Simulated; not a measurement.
# Atoms in TiO₂

TiO₂, tetragonal, space group P4₂/mnm (No. 136), a = 4.592 Å and c = 2.939 Å. This is the relaxed structure, by PBEsol.

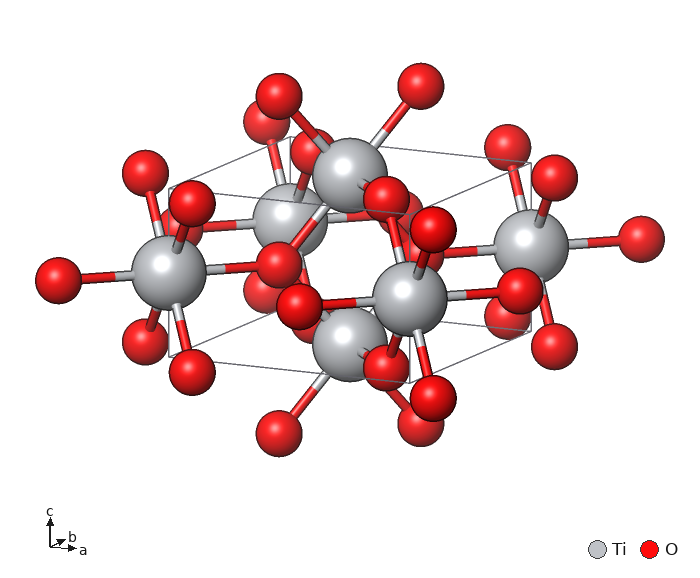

The frame is the conventional cell. Atoms beyond the cell are drawn where they complete the neighbours of those inside.

Around each Ti lie six O, at the corners of an octahedron, 1.94–1.98 Å away. The TiO₆ octahedra share edges and corners with one another. Each O is bound to three Ti. The bonds link all atoms into one three-dimensional net.

The conventional cell holds 2 formula units in 62.0 Å³, which makes a density of 4.28 g/cm³.

The run (cell relaxation, PBEsol, TiO2, 12 atoms, k-mesh 6×6×6, cutoff 600 eV) took 28 s on 8 threads of Arm Neoverse V1, shared host.
